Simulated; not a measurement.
**Si₂F (quartet): correlated methods under varied settings at a displaced geometry (v2)**

Aim: run Si₂F (quartet) at one geometry under a spread of methods and options, and see what each costs and gives.

Method: the settings change from run to run; program: unnamed code, Gaussian basis.

31 further runs of the same task are left out: 10 for a known fault of the program, 10 that didn't finish, 11 set aside as unsound or not needed.

## 1. The geometry

The geometry is a PBE0/def2-TZVP stationary point (not a proven minimum) with its atoms shifted at random (size 0.100 Å).

3 atoms, charge 0, spin multiplicity 4.

Atoms are counted from 1 here; the program's logs count them from 0.

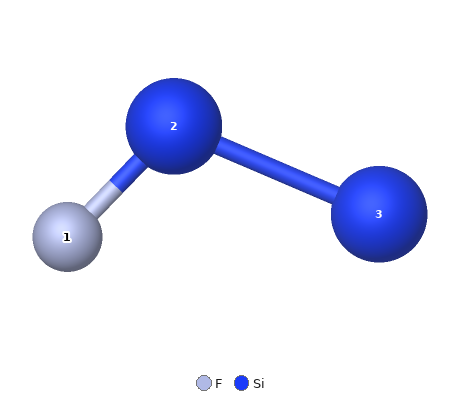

The geometry (fluorine light blue, silicon blue); atoms are numbered from 1 in the order of the file.

Geometry (Å):

| atom | x (Å) | y (Å) | z (Å) |
| --- | --- | --- | --- |
| F1 | 0.0946 | -0.6003 | 1.6156 |
| Si2 | -0.0703 | 0.6087 | 0.5569 |
| Si3 | 0.0063 | -0.2026 | -1.6497 |

## 2. CCSD(T)/STO-3G

File in.yaml:

```yaml
crystal:
  periodic: [false, false, false]
  atoms:
    - {symbol: F, position_ang: [0.094576, -0.600340, 1.615582]}
    - {symbol: Si, position_ang: [-0.070298, 0.608725, 0.556867]}
    - {symbol: Si, position_ang: [0.006322, -0.202626, -1.649726]}
basis:
  gaussian: {orbitals: STO-3G}
magnetization: {spin_polarized: true, initial_magnetization: 3}
hamiltonian: {xc: {name: r2SCAN}}
correlation: {method: ccsd_t, electrons: valence}
```

On the command line:

```
$ dft run in.yaml --threads 1 --pin off --events-out ev --progress --plain --max-ram 2393MiB
```

Output, shortened:

```text
Functional definition: r2SCAN
  name "r2SCAN"
  cite "Furness, Kaplan, Ning, Perdew & Sun, J. Phys. Chem. Lett. 11, 8208 (2020) doi:10.1021/acs.jpclett.0c02405"
  cite "Furness, Kaplan, Ning, Perdew & Sun, J. Phys. Chem. Lett. 11, 9248 (2020) doi:10.1021/acs.jpclett.0c03077"
  parent r2scan
[...]
259 factors; integrals over basis functions are off by at most 1.6e-5 eV
[...]
mean field -18243.14876059 eV, -670.4233513012 hartree, gradient 2.5e-6 eV, S^2 3.752142; 3 other end points of the search recorded, 0 dependent functions left out
11 core orbitals not correlated: weight in the atoms' cores, before any rotation towards them, 0.999 or more for the frozen orbitals, at most 0.000 for the correlated occupied ones
reference -18206.12883362 eV, -669.0628940781 hartree; 9, 6 occupied and 3, 6 virtual orbitals, 259 factors
second order -2.57039653 eV of doubles, -0.60078529 eV of singles
cycle   1  -2.59405468 eV  change    1.6e-1 eV  update   1.2e-1
[...]
cycle  14  -3.00963432 eV  change    5.5e-6 eV  update   3.3e-6
perturbative correction -0.29401848 eV, -0.0108049797 hartree
WARN: these amplitudes may be one of several solutions (largest doubles amplitude 0.17, level shift 2.30 eV)
Total energy: -18209.43248641 eV, -669.1843010791 hartree
```

It took 6 s on 1 thread of AMD EPYC, shared host.

From the report: ⟨S²⟩ of the determinant 3.752 (pure quartet: 3.75); correlation -3.3037 eV; T1 0.022; largest double amplitude 0.17. The orbitals are Kohn-Sham ones, so correlation energy and T1 don't compare with those on Hartree-Fock orbitals. The report flags that the cluster equations may have other roots.

## 3. MP2 on ROHF/6-31G*

File in.yaml:

```yaml
crystal:
  periodic: [false, false, false]
  atoms:
    - {symbol: F, position_ang: [0.094576, -0.600340, 1.615582]}
    - {symbol: Si, position_ang: [-0.070298, 0.608725, 0.556867]}
    - {symbol: Si, position_ang: [0.006322, -0.202626, -1.649726]}
basis:
  gaussian: {orbitals: "6-31G*"}
magnetization: {spin_polarized: false, initial_magnetization: 3}
correlation: {method: mp2, electrons: all}
scf: {lower_state_search: full}
output: {forces: true}
```

The command is unchanged.

Output, shortened:

```text
Functional definition: HF
  name "HF"
  cite "Fock, Z. Phys. 61, 126 (1930) doi:10.1007/BF01340294"
  parent pbe
[...]
457 factors; integrals over basis functions are off by at most 7.8e-4 eV
[...]
mean field -18427.86871853 eV, -677.2116845480 hartree, gradient 8.7e-6 eV, S^2 3.750000; 7 other end points of the search recorded, 0 dependent functions left out
[...]
reference -18427.86871853 eV, -677.2116845480 hartree; 20, 17 occupied and 33, 36 virtual orbitals, 457 factors
second order -8.80455781 eV of doubles, -0.05696107 eV of singles
[...]
Total energy: -18436.73023742 eV, -677.5373393605 hartree
Atom 0 at     0.094576    -0.600340     1.615582 Å, force     0.022879    -0.157021     0.263283 eV/Å
Atom 1 at    -0.070298     0.608725     0.556867 Å, force    -0.006470     0.006413    -0.485438 eV/Å
Atom 2 at     0.006322    -0.202626    -1.649726 Å, force    -0.016409     0.150608     0.222155 eV/Å
Dipole moment:    -0.031109     0.250970     0.047286 e Å
```

It took 8 s on 1 thread of AMD EPYC, shared host.

## 4. CASSCF(3,8)/cc-pVDZ

in.yaml, as its differences from that of step 3:

```diff
@@ -7,5 +7,5 @@
 basis:
-  gaussian: {orbitals: "6-31G*"}
+  gaussian: {orbitals: cc-pVDZ}
 magnetization: {spin_polarized: false, initial_magnetization: 3}
-correlation: {method: mp2, electrons: all}
+correlation: {active_space: {window: {electrons: 3, orbitals: 8}}}
 scf: {lower_state_search: full}
```

Same command.

Output, shortened:

```text
Functional definition: HF
  name "HF"
  cite "Fock, Z. Phys. 61, 126 (1930) doi:10.1007/BF01340294"
  parent pbe
[...]
499 factors; integrals over basis functions are off by at most 8.1e-4 eV
[...]
mean field -18428.82700032 eV, -677.2469007543 hartree, gradient 3.2e-6 eV, S^2 3.750000; 9 other end points of the search recorded, 0 dependent functions left out
reference -18428.82700032 eV, -677.2469007543 hartree; 20, 17 occupied and 30, 33 virtual orbitals, 499 factors
state -18429.20575546 eV, -677.2608197489 hartree
[...]
Total energy: -18429.20575546 eV, -677.2608197489 hartree
Atom 0 at     0.094576    -0.600340     1.615582 Å, force     0.104518    -0.783691     0.484761 eV/Å
Atom 1 at    -0.070298     0.608725     0.556867 Å, force    -0.134430     1.063357    -0.024400 eV/Å
Atom 2 at     0.006322    -0.202626    -1.649726 Å, force     0.029912    -0.279666    -0.460362 eV/Å
Dipole moment:    -0.031369     0.243539    -0.055339 e Å
```

Run time: 13 s. Hardware: 1 thread of AMD EPYC, shared host.

From the report: 56 determinants; active occupations 0.99, 0.99, 0.98, 0.01, 0.01, 0.01, 0.00, 0.00.

## 5. MP2 on ROHF/cc-pVDZ

in.yaml, as its differences from that of step 4:

```diff
@@ -9,4 +9,4 @@
 magnetization: {spin_polarized: false, initial_magnetization: 3}
-correlation: {active_space: {window: {electrons: 3, orbitals: 8}}}
-scf: {lower_state_search: full}
+correlation: {method: mp2, electrons: all}
+accuracy: high
 output: {forces: true}
```

Same command.

Output, shortened:

```text
Functional definition: HF
  name "HF"
  cite "Fock, Z. Phys. 61, 126 (1930) doi:10.1007/BF01340294"
  parent pbe
[...]
1007 factors; integrals over basis functions are off by at most 2.9e-9 eV
[...]
mean field -18428.82715790 eV, -677.2469065450 hartree, gradient 3.0e-8 eV, S^2 3.750000; 2 other end points of the search recorded, 0 dependent functions left out
[...]
reference -18428.82715790 eV, -677.2469065450 hartree; 20, 17 occupied and 30, 33 virtual orbitals, 1007 factors
second order -9.16894573 eV of doubles, -0.06309311 eV of singles
[...]
Total energy: -18438.05919674 eV, -677.5861777147 hartree
Atom 0 at     0.094576    -0.600340     1.615582 Å, force     0.157508    -1.155005     1.011840 eV/Å
Atom 1 at    -0.070298     0.608725     0.556867 Å, force    -0.160415     1.185879    -0.927186 eV/Å
Atom 2 at     0.006322    -0.202626    -1.649726 Å, force     0.002907    -0.030873    -0.084654 eV/Å
Dipole moment:    -0.027934     0.222777     0.014541 e Å
```

It took 8.5 s on 1 thread of AMD EPYC, shared host.

## 6. HF/cc-pVDZ

File in.yaml:

```yaml
crystal:
  periodic: [false, false, false]
  atoms:
    - {symbol: F, position_ang: [0.094576, -0.600340, 1.615582]}
    - {symbol: Si, position_ang: [-0.070298, 0.608725, 0.556867]}
    - {symbol: Si, position_ang: [0.006322, -0.202626, -1.649726]}
basis:
  gaussian: {orbitals: cc-pVDZ}
magnetization: {spin_polarized: true, initial_magnetization: 3}
hamiltonian: {xc: hf}
scf: {lower_state_search: off}
output: {forces: true, orbitals: {seedname: orbitals}}
```

The command is unchanged.

Output, shortened:

```text
Functional definition: HF
  name "HF"
  cite "Fock, Z. Phys. 61, 126 (1930) doi:10.1007/BF01340294"
  parent pbe
[...]
499 factors; integrals over basis functions are off by at most 8.1e-4 eV
[...]
mean field -18428.95214289 eV, -677.2514996589 hartree, gradient 3.5e-6 eV, S^2 3.772150; 0 other end points of the search recorded, 0 dependent functions left out
[...]
reference -18428.95214289 eV, -677.2514996589 hartree; 20, 17 occupied and 30, 33 virtual orbitals, 499 factors
Total energy: -18428.95214289 eV, -677.2514996589 hartree
Atom 0 at     0.094576    -0.600340     1.615582 Å, force     0.090025    -0.660349     0.576200 eV/Å
Atom 1 at    -0.070298     0.608725     0.556867 Å, force    -0.097817     0.742487    -0.355836 eV/Å
Atom 2 at     0.006322    -0.202626    -1.649726 Å, force     0.007792    -0.082139    -0.220364 eV/Å
Dipole moment:    -0.037741     0.299794     0.006783 e Å
Checks for a lower state left out: stability, starts, cluster_reference, orbital_swaps, neighbouring_geometries, increment
```

Wall time 1.2 s (1 thread of AMD EPYC, shared host).

From the report: ⟨S²⟩ of the determinant 3.772 (pure quartet: 3.75).

## 7. BCCD/def2-SVP

File in.yaml:

```yaml
crystal:
  periodic: [false, false, false]
  atoms:
    - {symbol: F, position_ang: [0.094576, -0.600340, 1.615582]}
    - {symbol: Si, position_ang: [-0.070298, 0.608725, 0.556867]}
    - {symbol: Si, position_ang: [0.006322, -0.202626, -1.649726]}
basis:
  gaussian: {orbitals: def2-SVP}
magnetization: {spin_polarized: false, initial_magnetization: 3}
hamiltonian: {xc: {name: PBE0}}
correlation: {method: bccd, electrons: outside_noble_gas}
```

Launched as before.

Output, shortened:

```text
Functional definition: PBE0
  name "PBE0"
  cite "Adamo & Barone, J. Chem. Phys. 110, 6158 (1999) doi:10.1063/1.478522"
  cite "Perdew, Burke & Ernzerhof, Phys. Rev. Lett. 77, 3865 (1996) doi:10.1103/PhysRevLett.77.3865"
  parent pbe
[...]
460 factors; integrals over basis functions are off by at most 9.8e-4 eV
[...]
mean field -18453.30940612 eV, -678.1466125727 hartree, gradient 2.7e-6 eV, S^2 3.750000; 0 other end points of the search recorded, 0 dependent functions left out
[...]
11 core orbitals not correlated: weight in the atoms' cores, before any rotation towards them, 1.000 or more for the frozen orbitals, at most 0.000 for the correlated occupied ones
reference -18420.97068138 eV, -676.9581863584 hartree; 9, 6 occupied and 30, 33 virtual orbitals, 460 factors
second order -9.13211720 eV of doubles, -0.32303321 eV of singles
cycle   1  -9.34064689 eV  change    1.0e-1 eV  update   1.1e-1
[...]
cycle  13  -9.76267351 eV  change   -1.4e-5 eV  update   1.8e-5
Total energy: -18430.73335489 eV, -677.3169579923 hartree
```

Run time: 7 s. Hardware: 1 thread of AMD EPYC, shared host.

From the report: correlation -9.7627 eV; largest double amplitude 0.11.

## 8. All runs side by side

Where basis and cores are those of an earlier UCCSDT(Q)/cc-pVDZ run (-18438.7594 eV), and the state is the same kind, the miss against it is given. † marks a result that the program doubts.

| level | correlated | functions | energy (eV) | from UCCSDT(Q) (meV) | time |
| --- | --- | --- | --- | --- | --- |
| CCSD(T)/STO-3G (on r2SCAN orbitals) † | valence | 23 | -18209.4325 |  | 6 s |
| MP2 on ROHF/6-31G* | all | 53 | -18436.7302 |  | 8 s |
| CASSCF(3,8)/cc-pVDZ |  | 50 | -18429.2058 | 9553.6 | 13 s |
| MP2 on ROHF/cc-pVDZ | all | 50 | -18438.0592 |  | 8.5 s |
| HF/cc-pVDZ |  | 50 | -18428.9521 | 9807.2 | 1.2 s |
| BCCD/def2-SVP (on PBE0 orbitals) | outside noble gas | 50 | -18430.7334 |  | 7 s |

## 9. Outcome

| quantity | value |
| --- | --- |
| runs | 6 |
| quickest | HF/cc-pVDZ, 1.2 s |
| slowest | CASSCF(3,8)/cc-pVDZ, 13 s |

**Reading.** Total energies in different bases, with other cores or another treatment of relativity can't be set against each other. CASSCF(3,8)/cc-pVDZ took 10 times as long as HF/cc-pVDZ; the jobs differ in more than the method. Hartree-Fock, CASSCF and CASCI lack dynamic correlation by design.
